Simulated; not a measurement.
# Charge state −2 of V_Si in SiC (F-43m)

Aim: the structure, spin and electronic states of V_Si in SiC (F-43m) with charge −2. The model is a cell of 54 host atoms with 1 Si taken out.

Method: plane-wave PAW DFT, r2SCAN; relaxation and single points of a defect supercell at fixed charge in a uniform background.

## Step 1: The structure

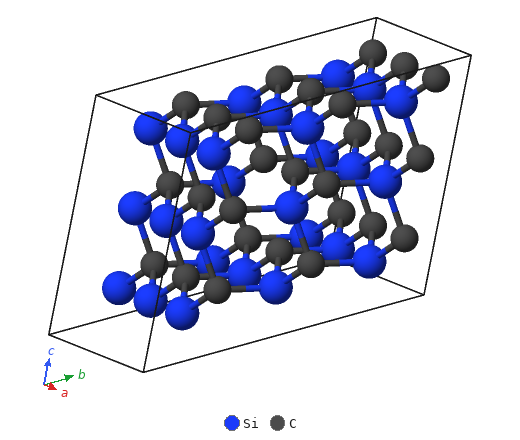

Start, viewed slightly off an axis; silicon blue, carbon dark grey.

The cell holds 53 atoms: 26 Si and 27 C. Cell: a = 8.964 Å, b = 8.964 Å, c = 8.964 Å, α = 60.0°, β = 60.0°, γ = 60.0°. It derives from SiC (space group F-43m). Nearest the centre at fractional (0.333, 0.667, 0.667): C34 at 1.83 Å, C30 at 1.83 Å, C18 at 1.83 Å, C35 at 1.83 Å, Si31 at 2.99 Å, Si25 at 2.99 Å, Si23 at 2.99 Å, Si5 at 2.99 Å. The cell carries charge −2.

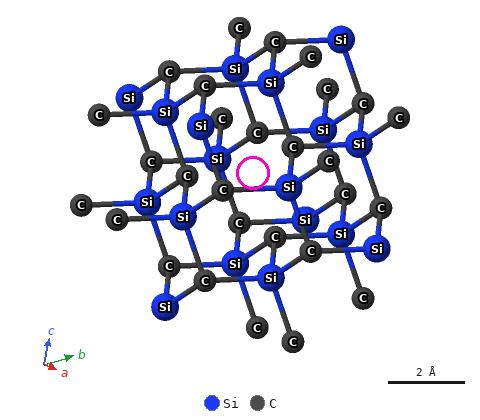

The atoms within 5 Å of the centre. A ring marks the centre wherever it is empty.

The host's dielectric constants go in as inputs: 7.06 for the electrons alone, 10.43 with the ions, computed on the host (DFPT, PBEsol, on the r2SCAN cell), and a cell off the functional's own equilibrium shifts the ionic part.

The relaxed host is scaled by −3.0 % along all axes; the dielectric constants are those of the unstrained host.

The cell's shortest repeat is 9.0 Å.

The run is spin-polarised, with the moment locked to 2 μB.

## Step 2: Geometry, r2SCAN

Each atom starts 0.05 Å or so off its site in a random direction: a symmetric start keeps its symmetry, and would miss off-centre moves and Jahn–Teller distortions. Forces are taken on a 2×2×2 shifted mesh. The cell holds 2 electrons more than the neutral one, with a uniform background that keeps it neutral on the whole. The moment is locked at 2 μB to get this spin state; other moments, where tried, are runs of their own.

qm2_M2.relax/input.yaml reads:

```yaml
crystal:
  lattice:
    - [0.0, 6.33884207, 6.33884207]
    - [6.33884207, 0.0, 6.33884207]
    - [6.33884207, 6.33884207, 0.0]
  atoms:
    - { symbol: Si, position: [0.0, 0.0, 0.0] }
    - { symbol: C, position: [0.08333333, 0.08333333, 0.08333333] }
    - { symbol: Si, position: [0.0, 0.0, 0.33333333] }
    - { symbol: C, position: [0.08333333, 0.08333333, 0.41666667] }
    - { symbol: Si, position: [0.0, 0.0, 0.66666667] }
    - { symbol: C, position: [0.08333333, 0.08333333, 0.75] }
    - { symbol: Si, position: [0.0, 0.33333333, 0.0] }
    - { symbol: C, position: [0.08333333, 0.41666667, 0.08333333] }
    - { symbol: Si, position: [0.0, 0.33333333, 0.33333333] }
    - { symbol: C, position: [0.08333333, 0.41666667, 0.41666667] }
    - { symbol: Si, position: [0.0, 0.33333333, 0.66666667] }
    - { symbol: C, position: [0.08333333, 0.41666667, 0.75] }
    - { symbol: Si, position: [0.0, 0.66666667, 0.0] }
    - { symbol: C, position: [0.08333333, 0.75, 0.08333333] }
    - { symbol: Si, position: [0.0, 0.66666667, 0.33333333] }
    - { symbol: C, position: [0.08333333, 0.75, 0.41666667] }
    - { symbol: Si, position: [0.0, 0.66666667, 0.66666667] }
    - { symbol: C, position: [0.08333333, 0.75, 0.75] }
    - { symbol: Si, position: [0.33333333, 0.0, 0.0] }
    - { symbol: C, position: [0.41666667, 0.08333333, 0.08333333] }
    - { symbol: Si, position: [0.33333333, 0.0, 0.33333333] }
    - { symbol: C, position: [0.41666667, 0.08333333, 0.41666667] }
    - { symbol: Si, position: [0.33333333, 0.0, 0.66666667] }
    - { symbol: C, position: [0.41666667, 0.08333333, 0.75] }
    - { symbol: Si, position: [0.33333333, 0.33333333, 0.0] }
    - { symbol: C, position: [0.41666667, 0.41666667, 0.08333333] }
    - { symbol: Si, position: [0.33333333, 0.33333333, 0.33333333] }
    - { symbol: C, position: [0.41666667, 0.41666667, 0.41666667] }
    - { symbol: Si, position: [0.33333333, 0.33333333, 0.66666667] }
    - { symbol: C, position: [0.41666667, 0.41666667, 0.75] }
    - { symbol: Si, position: [0.33333333, 0.66666667, 0.0] }
    - { symbol: C, position: [0.41666667, 0.75, 0.08333333] }
    - { symbol: Si, position: [0.33333333, 0.66666667, 0.33333333] }
    - { symbol: C, position: [0.41666667, 0.75, 0.41666667] }
    - { symbol: C, position: [0.41666667, 0.75, 0.75] }
    - { symbol: Si, position: [0.66666667, 0.0, 0.0] }
    - { symbol: C, position: [0.75, 0.08333333, 0.08333333] }
    - { symbol: Si, position: [0.66666667, 0.0, 0.33333333] }
    - { symbol: C, position: [0.75, 0.08333333, 0.41666667] }
    - { symbol: Si, position: [0.66666667, 0.0, 0.66666667] }
    - { symbol: C, position: [0.75, 0.08333333, 0.75] }
    - { symbol: Si, position: [0.66666667, 0.33333333, 0.0] }
    - { symbol: C, position: [0.75, 0.41666667, 0.08333333] }
    - { symbol: Si, position: [0.66666667, 0.33333333, 0.33333333] }
    - { symbol: C, position: [0.75, 0.41666667, 0.41666667] }
    - { symbol: Si, position: [0.66666667, 0.33333333, 0.66666667] }
    - { symbol: C, position: [0.75, 0.41666667, 0.75] }
    - { symbol: Si, position: [0.66666667, 0.66666667, 0.0] }
    - { symbol: C, position: [0.75, 0.75, 0.08333333] }
    - { symbol: Si, position: [0.66666667, 0.66666667, 0.33333333] }
    - { symbol: C, position: [0.75, 0.75, 0.41666667] }
    - { symbol: Si, position: [0.66666667, 0.66666667, 0.66666667] }
    - { symbol: C, position: [0.75, 0.75, 0.75] }
  host:
    repeats: [3, 3, 3]
    atoms:
      - { symbol: Si, position: [0.0, 0.0, 0.0] }
      - { symbol: C, position: [0.25, 0.25, 0.25] }
total_charge: -2
basis:
  ecutwfc: 500
  xc_grid: 2
hamiltonian:
  xc: r2scan
  pseudopotentials: { kind: paw, paw: { folder: soft_1 } }
kpoints:
  mp_grid: { grid: [2, 2, 2], shift: [0.5, 0.5, 0.5] }
magnetization:
  spin_polarized: true
  initial_magnetization: 2
  spin_locking: { lock_magnetization: hard }
scf:
  occupations: { method: fixed }
  max_iter: 80
output:
  forces: true
  charged_corrections:
    epsilon: 7.06
    static_epsilon: 10.43
    defect_position: [0.333333, 0.666667, 0.666667]
relax:
  f_tol: 0.02
  max_steps: 80
  random_displacement: { amplitude: 0.05, seed: 3569 }
checkpoint:
  write: "../qm2_M2.relax.run"
  compress: false
  write_wavefunctions: true
  write_every: 100000
```

Started as:

```
dft run input.yaml --threads 8 --pin off --max-ram 15073MiB --backend cpu --events-out ev --progress --plain --runs-dir out
```

Numbers of over 12 decimals in the logs are rounded to 6 here.

The program printed:

```text
[... repeated set-up lines and file paths are left out, and long positions are rounded to six places ...]
Warning: This run holds its total moment fixed (magnetization.spin_locking.lock_magnetization: hard) and mixes its density by anderson or broyden (scf.mixing.algorithm, typed or taken by auto). [...]
Engine: dft, aarch64-unknown-linux-gnu
Pseudopotentials: kind: paw
Pseudopotential: Si, paw, valence charge 4, recommended cutoff 500 eV (meta_gga), soft_1/Si.paw
Pseudopotential: C, paw, valence charge 4, recommended cutoff 500 eV (meta_gga), soft_1/C.paw
Functional definition: r2SCAN
  parameter k0 = 0.174
  parameter k1 = 0.065
  parameter a1 = 4.9479
  exchange = r2scan_x(k0 = k0, k1 = k1, a1 = a1)
  correlation = r2scan_c
Crystal: 53 atoms, lattice volume = 509.401 Å³
Basis set: ecut = 500 eV, 12939 PW (Γ), exchange–correlation on 144×144×144 points (8 copies of the dense FFT grid, shifted against one another)
Bands: 161, of which v1, the nominal top of the filled ones, is band 107 counted from 1 (106 counted from 0)
Symmetry: 1 space group operations
k-points: 4 of 8 (time reversal used)
Non-local potential: Si, projectors of the file, l = 0: 2, l = 1: 2, l = 2: 1
Non-local potential: C, projectors of the file, l = 0: 2, l = 1: 2, l = 2: 1
PAW form: soft (Blöchl's): semilocal exchange-correlation on the pseudo side does not see the compensation charge
PAW frozen core: Si, regenerated for the run's functional (the file was generated under x = pbe(κ = 0.804, μ = 0.219515), c = pbe(β = 0.066725))
PAW frozen core: C, regenerated for the run's functional (the file was generated under x = pbe(κ = 0.804, μ = 0.219515), c = pbe(β = 0.066725))
PAW one-centre angular grid: Si, 302 points (default); XC on 160 Gauss nodes
PAW one-centre angular grid: C, 302 points (default); XC on 219 of its mesh's 2255 points in the sphere
Initial density: superposition of atomic densities (chi_scale 0.1, normalization cell)
Starting moments: Σ|m| = 2 μB on 53 of 53 sites
Initial wavefunctions: pseudopotential atomic-orbital guess
Functional: x = r2scan, c = r2scan; τ floored in thin density (d = 2e-4 eV/Å³)
SCF iter   1: F=—  HF=-23427.549018 eV  |F-HF|=—  |Δ(HF+E_count)|=         —  Δρ=7.90e-2 (↑7.90e-2 ↓7.73e-2)  dr2=1.45e2  dr2_τ=4.34e0  dr2_m=3.74e-1  M=2.000 μB ∫|m|=2.016 μB  β_m=1.20  ethr=3.10e-3  ⟨swp⟩=5.0  Hψ=4540  notcnv=0  defer=394
preconditioner: auto → Resta (q_TF=auto, 2.361 Å⁻¹)  ε∞=3.8  [insulator: Δε(μ)=0.220 eV  Ē_g=14.303 eV  n_scr=112 (ndim 8)  ℏωp=24.1 eV  f_vac=0.000  ε∞_Penn≈3.8]
spin=Collinear: Resta preconditioning applied to the charge; magnetization (m = ρ↑ − ρ↓) channel mixes plain (no charge-response kernel on spin).
SCF iter   2: F=—  HF=-23400.227514 eV  |F-HF|=—  |Δ(HF+E_count)|=    2.73e1  Δρ=4.64e-2 (↑4.63e-2 ↓4.64e-2)  dr2=5.00e1  dr2_τ=1.98e-1  dr2_m=6.73e-3  M=2.000 μB ∫|m|=2.208 μB  β_m=1.20  ethr=3.10e-3  ⟨swp⟩=3.5  Hψ=2278  notcnv=0  defer=412  κ⁻¹=1.0e0(r=1)
SCF iter   3: F=—  HF=-23390.166255 eV  |F-HF|=—  |Δ(HF+E_count)|=    1.01e1  Δρ=1.68e-2 (↑1.68e-2 ↓1.65e-2)  dr2=3.87e0  dr2_τ=1.99e-2  dr2_m=1.14e-2  M=2.000 μB ∫|m|=2.358 μB  β_m=1.20  ethr=3.10e-3  ⟨swp⟩=3.0  Hψ=2063  notcnv=0  defer=406  κ⁻¹=6.9e-2(r=2)
SCF iter   4: F=—  HF=-23390.603199 eV  |F-HF|=—  |Δ(HF+E_count)|=   4.37e-1  Δρ=1.08e-2 (↑1.08e-2 ↓1.08e-2)  dr2=1.31e0  dr2_τ=7.93e-3  dr2_m=1.48e-3  M=2.000 μB ∫|m|=2.315 μB  β_m=1.20  ethr=1.81e-3  ⟨swp⟩=3.0  Hψ=1921  notcnv=0  defer=409  κ⁻¹=3.4e-3(r=3)
SCF iter   5: F=—  HF=-23390.828176 eV  |F-HF|=—  |Δ(HF+E_count)|=   2.25e-1  Δρ=2.04e-3 (↑2.04e-3 ↓1.86e-3)  dr2=4.43e-2  dr2_τ=1.01e-3  dr2_m=4.24e-3  M=2.000 μB ∫|m|=2.256 μB  β_m=1.20  ethr=6.11e-4  ⟨swp⟩=2.2  Hψ=1585  notcnv=0  defer=411  κ⁻¹=4.6e-4(r=4)
SCF iter   6: F=—  HF=-23390.844660 eV  |F-HF|=—  |Δ(HF+E_count)|=   1.65e-2  Δρ=1.08e-3 (↑9.34e-4 ↓1.08e-3)  dr2=1.74e-2  dr2_τ=1.42e-4  dr2_m=5.36e-4  M=2.000 μB ∫|m|=2.267 μB  β_m=1.20  ethr=2.07e-5  ⟨swp⟩=2.6  Hψ=1897  notcnv=0  defer=416  κ⁻¹=1.4e-4(r=5)
SCF iter   7: F=—  HF=-23390.846243 eV  |F-HF|=—  |Δ(HF+E_count)|=   1.58e-3  Δρ=6.12e-4 (↑5.62e-4 ↓6.12e-4)  dr2=5.34e-3  dr2_τ=4.19e-5  dr2_m=4.35e-5  M=2.000 μB ∫|m|=2.271 μB  β_m=1.20  ethr=8.11e-6  ⟨swp⟩=2.8  Hψ=1605  notcnv=0  defer=416  κ⁻¹=5.0e-5(r=6)
SCF iter   8: F=—  HF=-23390.846908 eV  |F-HF|=—  |Δ(HF+E_count)|=   6.65e-4  Δρ=3.05e-4 (↑2.77e-4 ↓3.05e-4)  dr2=9.87e-4  dr2_τ=1.15e-5  dr2_m=4.38e-5  M=2.000 μB ∫|m|=2.272 μB  β_m=1.20  ethr=2.50e-6  ⟨swp⟩=2.5  Hψ=1758  notcnv=0  defer=416  κ⁻¹=3.6e-6(r=7)
SCF iter   9: F=—  HF=-23390.847179 eV  |F-HF|=—  |Δ(HF+E_count)|=   2.71e-4  Δρ=1.65e-4 (↑1.56e-4 ↓1.65e-4)  dr2=3.45e-4  dr2_τ=2.02e-6  dr2_m=4.51e-6  M=2.000 μB ∫|m|=2.272 μB  β_m=1.20  ethr=4.61e-7  ⟨swp⟩=2.6  Hψ=1621  notcnv=0  defer=416  κ⁻¹=1.3e-6(r=8)
SCF iter  10: F=—  HF=-23390.847276 eV  |F-HF|=—  |Δ(HF+E_count)|=   9.65e-5  Δρ=6.14e-5 (↑6.14e-5 ↓5.75e-5)  dr2=3.71e-5  dr2_τ=6.10e-7  dr2_m=2.95e-6  M=2.000 μB ∫|m|=2.273 μB  β_m=1.20  ethr=1.61e-7  ⟨swp⟩=2.2  Hψ=1695  notcnv=0  defer=416  κ⁻¹=9.2e-7(r=8)
SCF iter  11: F=—  HF=-23390.847301 eV  |F-HF|=—  |Δ(HF+E_count)|=   2.54e-5  Δρ=2.19e-5 (↑2.00e-5 ↓2.19e-5)  dr2=6.72e-6  dr2_τ=4.62e-8  dr2_m=2.56e-7  M=2.000 μB ∫|m|=2.271 μB  β_m=1.20  ethr=4.67e-9  ⟨swp⟩=5.0  Hψ=3795  notcnv=0  κ⁻¹=3.2e-6(r=8)
SCF iter  12: F=-23390.847301 eV  HF=-23390.847302 eV  |F-HF|=1.02e-6  |Δ(HF+E_count)|=   9.72e-7  Δρ=1.41e-5 (↑1.19e-5 ↓1.41e-5)  dr2=2.87e-6  dr2_τ=1.44e-8  dr2_m=4.69e-8  M=2.000 μB ∫|m|=2.271 μB  ethr=3.14e-9  ⟨swp⟩=4.0  Hψ=2894  notcnv=0
SCF 1 converged in 12 iterations: F = -23390.847301 eV  dr2 = 2.87e-6
  greatest PAW one-centre occupation: 0.696 electrons in one spin orbital (limit 2), on the C atom at site 33 (counted from 0), in its partial waves of l = 0
relax step   1: F+E_penalty+E_count = -23390.84730134 eV  Δ(F+E_penalty+E_count) = +0.000e0 eV  max|allowed force component| = 3.009e0 eV/Å  Δτ_max = 0.0000 Å  (12 SCF iters, dr2 threshold 1.00e-5 eV, accepted)
[... the SCF cycles and remarks between the steps are left out from here to the last step ...]
relax step   2: F+E_penalty+E_count = -23392.79873495 eV  Δ(F+E_penalty+E_count) = -1.951e0 eV  max|allowed force component| = 1.453e0 eV/Å  Δτ_max = 0.0562 Å  (7 SCF iters, dr2 threshold 1.00e-4 eV, accepted)
relax step   3: F+E_penalty+E_count = -23393.38906547 eV  Δ(F+E_penalty+E_count) = -5.903e-1 eV  max|allowed force component| = 8.861e-2 eV/Å  Δτ_max = 0.0560 Å  (7 SCF iters, dr2 threshold 1.00e-4 eV, accepted)
relax step   4: F+E_penalty+E_count = -23393.39165595 eV  Δ(F+E_penalty+E_count) = -2.590e-3 eV  max|allowed force component| = 2.611e-2 eV/Å  Δτ_max = 0.0101 Å  (9 SCF iters, dr2 threshold 4.91e-7 eV, accepted)
relax step   5: F+E_penalty+E_count = -23393.39169853 eV  Δ(F+E_penalty+E_count) = -4.258e-5 eV  max|allowed force component| = 2.326e-2 eV/Å  Δτ_max = 0.0019 Å  (7 SCF iters, accepted)
SCF iter   1: F=—  HF=-23393.391474 eV  |F-HF|=—  |Δ(HF+E_count)|=         —  Δρ=3.03e-5 (↑2.69e-5 ↓3.03e-5)  dr2=2.22e-5  dr2_τ=1.94e-6  dr2_m=2.94e-7  M=2.000 μB ∫|m|=2.220 μB  β_m=1.20  ethr=1.19e-7  ⟨swp⟩=4.1  Hψ=2469  notcnv=0  defer=413
SCF iter   2: F=—  HF=-23393.391751 eV  |F-HF|=—  |Δ(HF+E_count)|=   2.77e-4  Δρ=2.05e-5 (↑1.92e-5 ↓2.05e-5)  dr2=1.09e-5  dr2_τ=1.67e-8  dr2_m=2.23e-8  M=2.000 μB ∫|m|=2.220 μB  β_m=1.20  ethr=1.04e-8  ⟨swp⟩=2.0  Hψ=1616  notcnv=0  defer=376  κ⁻¹=1.0e0(r=1)
SCF iter   3: F=—  HF=-23393.391749 eV  |F-HF|=—  |Δ(HF+E_count)|=   2.11e-6  Δρ=8.68e-6 (↑8.37e-6 ↓8.68e-6)  dr2=1.45e-6  dr2_τ=1.06e-8  dr2_m=2.12e-8  M=2.000 μB ∫|m|=2.220 μB  β_m=1.20  ethr=5.10e-9  ⟨swp⟩=2.0  Hψ=1535  notcnv=0  defer=376  κ⁻¹=1.7e-1(r=2)
SCF iter   4: F=—  HF=-23393.391749 eV  |F-HF|=—  |Δ(HF+E_count)|=   1.47e-8  Δρ=6.14e-6 (↑4.90e-6 ↓6.14e-6)  dr2=6.93e-7  dr2_τ=2.03e-9  dr2_m=1.02e-8  M=2.000 μB ∫|m|=2.220 μB  β_m=1.20  ethr=6.79e-10  ⟨swp⟩=2.5  Hψ=1645  notcnv=0  defer=376  κ⁻¹=8.6e-3(r=3)
SCF iter   5: F=—  HF=-23393.391749 eV  |F-HF|=—  |Δ(HF+E_count)|=   5.09e-8  Δρ=2.60e-6 (↑2.60e-6 ↓2.42e-6)  dr2=9.03e-8  dr2_τ=1.29e-9  dr2_m=6.07e-9  M=2.000 μB ∫|m|=2.220 μB  β_m=1.20  ethr=4.67e-11  ⟨swp⟩=3.0  Hψ=4437  notcnv=0  κ⁻¹=3.0e-3(r=4)
SCF iter   6: F=-23393.391749 eV  HF=-23393.391749 eV  |F-HF|=5.07e-9  |Δ(HF+E_count)|=   2.96e-8  Δρ=1.43e-6 (↑1.05e-6 ↓1.43e-6)  dr2=2.74e-8  dr2_τ=2.41e-10  dr2_m=1.25e-9  M=2.000 μB ∫|m|=2.220 μB  ethr=4.22e-11  ⟨swp⟩=4.1  Hψ=3253  notcnv=0
SCF 6 converged in 6 iterations: F = -23393.391749 eV  dr2 = 2.74e-8
relax step   6: F+E_penalty+E_count = -23393.39174921 eV  Δ(F+E_penalty+E_count) = -5.068e-5 eV  max|allowed force component| = 1.307e-3 eV/Å  Δτ_max = 0.0009 Å  (6 SCF iters, accepted)
NSCF: frozen V_eff on 4 k-points
the band table was solved once a step of the walk had ended and its energy, with any forces and stress, was formed, with the checks that follow a solve (7736 applications of the Hamiltonian). They found nothing against the state; [...]
iter 1 solved again at ethr=1.28e-11 eV; its pass at ethr=3.10e-3 eV (dr2=2.74e-8 eV) is discarded
SCF iter   1: F=—  HF=-23393.391749 eV  |F-HF|=—  |Δ(HF+E_count)|=         —  Δρ=1.43e-6 (↑1.05e-6 ↓1.43e-6)  dr2=2.74e-8  dr2_τ=2.41e-10  dr2_m=1.24e-9  M=2.000 μB ∫|m|=2.220 μB  β_m=1.20  ethr=1.28e-11  ⟨swp⟩=1.0  Hψ=3600  notcnv=0
SCF iter   2: F=-23393.391749 eV  HF=-23393.391749 eV  |F-HF|=4.38e-9  |Δ(HF+E_count)|=   3.48e-9  Δρ=9.73e-7 (↑7.48e-7 ↓9.73e-7)  dr2=1.61e-8  dr2_τ=6.68e-11  dr2_m=2.49e-10  M=2.000 μB ∫|m|=2.220 μB  ethr=1.28e-11  ⟨swp⟩=3.5  Hψ=2818  notcnv=0
SCF 7 converged in 2 iterations: F = -23393.391749 eV  dr2 = 1.61e-8
NSCF: frozen V_eff on 4 k-points
the band table was solved once a step of the walk had ended and its energy, with any forces and stress, was formed, with the checks that follow a solve (4940 applications of the Hamiltonian). They found nothing against the state; [...]
SCF converged after 2 iterations
Stability not checked: this state was not tested for a lower state beside it, because the mixer in use, unlike msr1, does not test its closes by its own steps (another_mixer; see scf.mixing.algorithm and scf.lower_state_search)
Magnetization: 2.0000 μB (108.0000 up, 106.0000 down)
Absolute magnetization: 2.2253 μB (∫|ρ↑−ρ↓|, with the PAW one-centre terms)
Spin contamination: 0.0259 ħ² per cell (⟨S²⟩ above its minimum at these occupations)
Per-site moments (μB) at R_I (Å): [(-0.000198732, 0.753663), (0.000596865, 0.756878), (-0.000163707, 0.753741), [... 50 left out ...]
Free energy (F): -23393.391749 eV
Harris-Foulkes:  -23393.391749 eV  (|F-HF|=4.38e-9)
Internal energy: -23393.391749 eV  (E = F + TS)
E sigma→0 (E₀):  -23393.391749 eV
Fermi energy:    11.737754 (↑ 11.056489, ↓ 11.737754) eV
--- Per-component energies (eV) ---
  E_band       = 813.257733
  E_kinetic    = 3726.461279
  E_local      = -2553.652670  (includes V_loc(G=0)·N_el)
  E_nonlocal   = 1204.670018
  E_hartree    = 882.527122
  E_xc         = -2747.376620
  E_vxc        = -3214.221208  (∫ρ·V_xc dr)
  E_paw        = -16232.013825  (= ΣΔE_a)
  E_vpaw       = -264.606048  (= ΣTr[D̂ρ^β])
  E_aug_tail   = 0.000361  (compensation charges beyond the density's cutoff)
  E_vtau       = 149.551475  (kinetic-family band-sum trace: ∫τ·v_τ [+ j·A + Jᵃ·Aᵃ] dr)
  E_ewald      = -7671.351259
  E_core_change = -2.656155  (= ΣΔE_core)
  E_smearing   = -0.000000  (= −TS)
  E_closure    = 0.000000  (closes the sum)
  E_deformation_potential = -38.629174  (in the stress; not in F)
  Σ components = -23393.391749   (vs F -23393.391749, Δ=0.00e0)
--- Forces (eV/Å), atoms counted from 1 ---
  atom   1  Si    -0.00023263    -0.00018861     0.00001103
  atom   2  C     -0.00014184     0.00012022     0.00003855
  [... 2 atoms left out ...]
  atom   5  Si     0.00012558    -0.00024800     0.00086442
  [... 7 atoms left out ...]
  atom  13  Si    -0.00001595     0.00071727    -0.00034387
  [... 4 atoms left out ...]
  atom  18  C      0.00007389    -0.00035373    -0.00043268
  [... 4 atoms left out ...]
  atom  23  Si    -0.00009905    -0.00028351     0.00027147
  [... 6 atoms left out ...]
  atom  30  C      0.00096023    -0.00070592     0.00072457
  atom  31  Si     0.00013168     0.00030934    -0.00053370
  [... 2 atoms left out ...]
  atom  34  C      0.00018966    -0.00023461    -0.00030426
  atom  35  C     -0.00014140    -0.00047768    -0.00002375
  [... 10 atoms left out ...]
  atom  46  Si     0.00000118     0.00013271    -0.00144231
  [... 5 atoms left out ...]
  atom  52  Si    -0.00017576    -0.00027388     0.00005425
  [... 1 atom left out ...]
  max |Σ_I F_I| component: 5.94e-3 eV/Å
--- Charged-cell corrections in eV (Makov–Payne, q = -2.000 e, ε = 10.430) ---
  F (periodic)     = -23393.391749  (uncorrected; the corrections below are reported, never added to it)
  E_corr1          = +0.998582  (monopole, q²α_M/2εL)
  F Makov-Payne    = -23392.393167  (F + E_corr1; no measured alignment; for a localised charge, not one spread in a band: unchecked)
  no potential alignment in this run, which stands beside a crystal: run the host's input off dft write-host-input, and read the two finished runs by dft place-levels (neither reads a slab, a wire or a sheet, whose cell leaves a vacuum)
--- Band table (eV; the first three rows and the last of 8) ---
  k-point 0 ↑: bands = ["-6.6493", "-5.4762", "-4.7617", "-4.7616", [... 153 left out ...] "19.6487", "19.6487", "19.6984", "19.8490"]
  k-point 1 ↑: bands = ["-6.2733", "-5.8555", "-5.4804", "-5.1171", [... 153 left out ...] "19.4493", "19.4536", "19.6386", "19.6933"]
  [... further k-points left out ...]
--- Relaxed structure (6 steps of the walk, 6 accepted, 0 SCFs on fresh bases) ---
  F+E_penalty+E_count = -23393.39174921 eV   max|allowed force component| = 1.307e-3 eV/Å
  atoms:
    - { symbol: Si, position: [0.000776, 0.000292, -0.000981] }
    - { symbol: C, position: [0.083431, 0.084350, 0.083074] }
    [... 2 atoms left out ...]
    - { symbol: Si, position: [0.004237, -0.004038, 0.666859] }
    [... 7 atoms left out ...]
    - { symbol: Si, position: [0.004236, 0.668138, -0.005315] }
    [... 4 atoms left out ...]
    - { symbol: C, position: [0.076052, 0.753419, 0.752141] }
    [... 4 atoms left out ...]
    - { symbol: Si, position: [0.334130, -0.004252, 0.667129] }
    [... 6 atoms left out ...]
    - { symbol: C, position: [0.419158, 0.410295, 0.752152] }
    - { symbol: Si, position: [0.334132, 0.668409, -0.005534] }
    [... 2 atoms left out ...]
    - { symbol: C, position: [0.419153, 0.753426, 0.409030] }
    - { symbol: C, position: [0.419520, 0.753792, 0.752511] }
    [... 10 atoms left out ...]
    - { symbol: Si, position: [0.661703, 0.338514, 0.666850] }
    [... 5 atoms left out ...]
    - { symbol: Si, position: [0.661477, 0.668405, 0.667129] }
    [... 1 atom left out ...]
```

The job ended after 6.1 min (8 threads of Arm Neoverse N1, shared host; peak memory 4.5 GiB; 39 min of CPU time).

[end of part 1 of 2]

[Logs are printed without paths, hosts, clocks, repeated set-up lines and the standing remarks that a program may print on its own settings, such as how far it seeks lower states.]

[Hosts, paths, dates, database ids (printed as entryN), source tags and the programs' standing remarks are cut or masked in the printed files.]

[A defect's name tells the site on which it was built; relaxed atoms can leave that site.]

[For some hosts the program warned that the k-mesh of the response run may be too coarse for force constants and the static dielectric constant; such warnings are not shown here.]
